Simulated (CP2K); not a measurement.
# C2H4F2 (1,1-difluoroethane): revPBE-D3(BJ)/TZV2P-MOLOPT-PBE-GTH (core potential)

Aim: the energy change on altering one bond length of C2H4F2 (1,1-difluoroethane) at revPBE-D3(BJ)/TZV2P-MOLOPT-PBE-GTH (core potential), from 2 runs. 

Program for the calculation: CP2K 2026.2.

**The experiment to reproduce.**

NIST CCCBDB quotes, for the gas: dipole moment 2.27 D.

The results are compared with them further down.

## Step 1: The system as given

C2H4F2: 8 atoms, total charge 0, spin state singlet. SMILES: `CC(F)F`. The shape is that of a PBE0-D4/def2-TZVP optimisation.

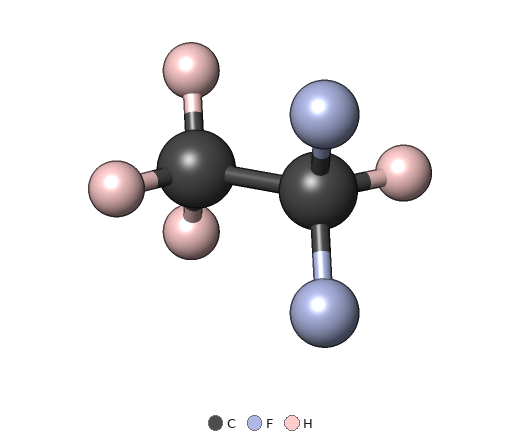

The structure, seen from a chosen angle (carbon dark grey, fluorine light blue, hydrogen pink).

## Step 2: The energy at revPBE-D3(BJ)/TZV2P-MOLOPT-PBE-GTH (core potential)

The input, molecule.inp:

```
&GLOBAL
    PROJECT_NAME molecule
    RUN_TYPE ENERGY
    PRINT_LEVEL MEDIUM
&END
&FORCE_EVAL
    METHOD QS
    &DFT
        BASIS_SET_FILE_NAME BASIS_MOLOPT_UZH
        POTENTIAL_FILE_NAME POTENTIAL_UZH
        &QS
            METHOD GPW
            EPS_DEFAULT 1.0E-10
        &END
        &MGRID
            CUTOFF 400
            REL_CUTOFF 50
            NGRIDS 4
        &END
        &POISSON
            PERIODIC NONE
            POISSON_SOLVER MULTIPOLE
        &END
        &SCF
            SCF_GUESS ATOMIC
            EPS_SCF 1.0E-06
            MAX_SCF 150
            ADDED_MOS 5
            &DIAGONALIZATION
                ALGORITHM STANDARD
            &END
            &MIXING
                METHOD PULAY_MIXING
                ALPHA 0.4
                NBUFFER 8
            &END
        &END
        &XC
            &XC_FUNCTIONAL
                &PBE
                    PARAMETRIZATION REVPBE
                &END
            &END
            &VDW_POTENTIAL
                POTENTIAL_TYPE PAIR_POTENTIAL
                &PAIR_POTENTIAL
                    TYPE DFTD3(BJ)
                    PARAMETER_FILE_NAME dftd3.dat
                    REFERENCE_FUNCTIONAL revPBE
                    R_CUTOFF 15
                &END
            &END
        &END
        &PRINT
            &MOMENTS
                PERIODIC F
                REFERENCE COM
                MAX_MOMENT 1
            &END
            &MO ON
                ENERGIES T
                OCCUPATION_NUMBERS T
                NDIGITS 6
                &EACH
                    QS_SCF 0
                &END
                ADD_LAST NUMERIC
            &END
            &HIRSHFELD OFF
            &END
        &END
    &END
    &SUBSYS
        &CELL
            ABC 9 9.4 9.3
            PERIODIC NONE
        &END
        &COORD
            C      0.003300     0.777600     0.023300
            C     -0.052000    -0.718200    -0.008200
            F      0.925500    -1.243400     0.779100
            F      0.168200    -1.172100    -1.271900
            H      0.981400     1.111900    -0.325400
            H     -0.157200     1.132800     1.041800
            H     -0.771000     1.190600    -0.624000
            H     -1.006100    -1.136400     0.329500
        &END
        &TOPOLOGY
            &CENTER_COORDINATES
            &END
        &END
        &KIND C
            BASIS_SET TZV2P-MOLOPT-PBE-GTH-q4
            POTENTIAL GTH-PBE-q4
        &END
        &KIND F
            BASIS_SET TZV2P-MOLOPT-PBE-GTH-q7
            POTENTIAL GTH-PBE-q7
        &END
        &KIND H
            BASIS_SET TZV2P-MOLOPT-PBE-GTH-q1
            POTENTIAL GTH-PBE-q1
        &END
    &END
&END
```

Run with:

```
$ OMP_NUM_THREADS=1 cp2k.psmp -i molecule.inp -o molecule.out
```

The log of the run, cut to the lines that bear on the results:

```text
CP2K| version string:                                       CP2K version 2026.2
[...]
 GLOBAL| Method name                                                        CP2K
[...]
 GLOBAL| Run type                                                         ENERGY
[...]
 DFT| Spin restricted Kohn-Sham (RKS) calculation                            RKS
 DFT| Multiplicity                                                             1
[...]
 DFT| Charge                                                                   0
[...]
 FUNCTIONAL| PBE:
[...]
 QS| Method:                                                                 GPW
[...]
 QS| Density cutoff [a.u.]:                                                200.0
[...]
 QS| Relative density cutoff [a.u.]:                                        25.0
[...]
                             - Atoms:                                          8
[...]
                             - Spherical basis functions:                    172
[...]
 Number of electrons:                                                         26
[...]
     1 NoMix/Diag. 0.40E+00    1.7     0.80924026       -62.1084272636 -6.21E+01
[...]
    19 Pulay/Diag. 0.40E+00    1.8     0.00000016       -62.3311175701 -4.15E-07
  *** SCF run converged in    19 steps ***
[...]
  Overlap energy of the core charge distribution:               0.00000125142131
  Self energy of the core charge distribution:               -160.99520421504988
  Core Hamiltonian energy:                                     46.78442735810344
  Hartree energy:                                              66.25294720701683
  Exchange-correlation energy:                                -14.36320611659131
  Dispersion energy:                                           -0.01008305503408
  Total energy:                                               -62.33111757013369
[...]
                     Mulliken Population Analysis
 #  Atom  Element  Kind  Atomic population                           Net charge
       1     C        1          3.901446                              0.098554
       2     C        1          3.378005                              0.621995
       3     F        2          7.297795                             -0.297795
       4     F        2          7.297375                             -0.297375
       5     H        3          1.026381                             -0.026381
       6     H        3          1.038118                             -0.038118
       7     H        3          1.037847                             -0.037847
       8     H        3          1.023033                             -0.023033
 # Total charge                             26.000000                  0.000000
[...]
  Dipole moment [Debye]
    X= -0.1347914E+01 Y=  0.1563211E+01 Z=  0.5521464E+00  Total=      2.1366719
 ENERGY| Total FORCE_EVAL ( QS ) energy [hartree]            -62.331117570133685
[...]
```

Wall time 41 s (1 thread of AMD EPYC 7R43 (Zen 3), shared host); peak memory 1.2 GiB.

## Step 3: The distorted shape

The input, molecule.xyz:

```xyz
8

C      0.480309     0.986682    -0.145536
C      0.425009    -0.509118    -0.177036
F      1.402509    -1.034318     0.610264
F      0.645209    -0.963018    -1.440736
H      1.458409     1.320982    -0.494236
H      0.319809     1.341882     0.872964
H     -0.293991     1.399682    -0.792836
H     -1.006100    -1.136400     0.329500
```

The input, job.inp:

```
&GLOBAL
    PROJECT_NAME job
    RUN_TYPE ENERGY
    PRINT_LEVEL MEDIUM
&END GLOBAL

&FORCE_EVAL
    METHOD QS
    &DFT
        BASIS_SET_FILE_NAME BASIS_MOLOPT_UZH
        POTENTIAL_FILE_NAME POTENTIAL_UZH
        ! Quickstep
        &QS
            METHOD GPW
            EPS_DEFAULT 1.0E-10
        &END QS
        &MGRID
            CUTOFF 400
            REL_CUTOFF 50
            NGRIDS 4
        &END MGRID
        &POISSON
            PERIODIC NONE
            POISSON_SOLVER MULTIPOLE
        &END POISSON
        &SCF
            SCF_GUESS ATOMIC
            EPS_SCF 1.0E-06
            MAX_SCF 30
            &OT
                MINIMIZER DIIS
                PRECONDITIONER FULL_ALL
            &END OT
            &OUTER_SCF
                EPS_SCF 1.0E-06
                MAX_SCF 10
            &END OUTER_SCF
        &END SCF
        &XC
            &XC_FUNCTIONAL
                &PBE
                    PARAMETRIZATION REVPBE
                &END PBE
            &END XC_FUNCTIONAL
            &VDW_POTENTIAL
                POTENTIAL_TYPE PAIR_POTENTIAL
                &PAIR_POTENTIAL
                    TYPE DFTD3(BJ)
                    PARAMETER_FILE_NAME dftd3.dat
                    REFERENCE_FUNCTIONAL revPBE
                    R_CUTOFF 15
                &END PAIR_POTENTIAL
            &END VDW_POTENTIAL
        &END XC
        &PRINT
            &MOMENTS
                PERIODIC F
                REFERENCE COM
                MAX_MOMENT 1
            &END MOMENTS
            &MO_CUBES
                NLUMO 5
                NHOMO -1
                WRITE_CUBE F
            &END MO_CUBES
            &HIRSHFELD OFF
            &END HIRSHFELD
        &END PRINT
    &END DFT
    ! atoms, cell and kinds
    &SUBSYS
        &CELL
            ABC 9.5 9.5 9.3
            PERIODIC NONE
        &END CELL
        &TOPOLOGY
            COORD_FILE_NAME molecule.xyz
            COORD_FILE_FORMAT XYZ
            &CENTER_COORDINATES
            &END CENTER_COORDINATES
        &END TOPOLOGY
        &KIND C
            BASIS_SET TZV2P-MOLOPT-PBE-GTH-q4
            POTENTIAL GTH-PBE-q4
        &END KIND
        &KIND F
            BASIS_SET TZV2P-MOLOPT-PBE-GTH-q7
            POTENTIAL GTH-PBE-q7
        &END KIND
        &KIND H
            BASIS_SET TZV2P-MOLOPT-PBE-GTH-q1
            POTENTIAL GTH-PBE-q1
        &END KIND
    &END SUBSYS
&END FORCE_EVAL
```

Run with:

```
$ OMP_NUM_THREADS=1 cp2k.psmp job.inp > job.out
```

The log of the run, cut to the lines that bear on the results:

```text
CP2K| version string:                                       CP2K version 2026.2
[...]
 GLOBAL| Method name                                                        CP2K
[...]
 GLOBAL| Run type                                                         ENERGY
[...]
 DFT| Spin restricted Kohn-Sham (RKS) calculation                            RKS
 DFT| Multiplicity                                                             1
[...]
 DFT| Charge                                                                   0
[...]
 FUNCTIONAL| PBE:
[...]
 QS| Method:                                                                 GPW
[...]
 QS| Density cutoff [a.u.]:                                                200.0
[...]
 QS| Relative density cutoff [a.u.]:                                        25.0
[...]
                             - Atoms:                                          8
[...]
                             - Spherical basis functions:                    172
[...]
 Number of electrons:                                                         26
[...]
     1 OT DIIS     0.15E+00    1.5     0.12216398       -59.9467921238 -5.99E+01
[...]
    23 OT DIIS     0.15E+00    1.6     0.00000064       -62.2666812055 -1.85E-10
  *** SCF run converged in    23 steps ***
[...]
  Overlap energy of the core charge distribution:               0.00000097115023
  Self energy of the core charge distribution:               -160.99520421504988
  Core Hamiltonian energy:                                     46.40677736153624
  Hartree energy:                                              66.55254806759595
  Exchange-correlation energy:                                -14.21962210350830
  Dispersion energy:                                           -0.01118128723028
  Total energy:                                               -62.26668120550605
[...]
  Dipole moment [Debye]
    X= -0.6132839E+00 Y=  0.1837968E+01 Z=  0.2921704E+00  Total=      1.9594915
[...]
 WARNING : did not converge in ot_eigensolver
 number of iterations          299  exceeded maximum
 current gradient / target gradient   3.0671002137912012E-004  /    1.0000000000000001E-005
[...]
 HOMO - LUMO gap [eV] :    5.836288
 ENERGY| Total FORCE_EVAL ( QS ) energy [hartree]            -62.266681205506053
[...]
```

Wall time 46 s (1 thread of AMD EPYC 7R43 (Zen 3), shared host); peak memory 0.79 GiB.

## Step 4: Results

Level: revPBE-D3(BJ)/TZV2P-MOLOPT-PBE-GTH (core potential).

| quantity | value |
| --- | --- |
| first shape: total energy | -62.33112 Eh |
| first shape: dipole moment | 2.14 D |
| first shape: HOMO energy | -7.85 eV |
| first shape: LUMO energy | 1.52 eV |
| first shape: HOMO–LUMO gap | 9.37 eV |
| first shape: dispersion energy | -26.47 kJ/mol |
| distorted shape: total energy | -62.26668 Eh |
| distorted shape: dipole moment | 1.96 D |
| distorted shape: HOMO energy | -7.22 eV |
| distorted shape: LUMO energy | -1.39 eV |
| distorted shape: HOMO–LUMO gap | 5.84 eV |
| distorted shape: dispersion energy | -29.36 kJ/mol |
| energy change with the C2–H8 bond stretched from 1.095 to 1.643 Å | 1.753 eV |

With the C2–H8 bond stretched from 1.095 to 1.643 Å the energy rises by 1.75 eV (169 kJ/mol). The first shape isn't relaxed at this level, so the change isn't measured from a minimum. The measured dipole moment is 2.27 D (NIST CCCBDB); the computed value is 0.13 D (6 %) too low.
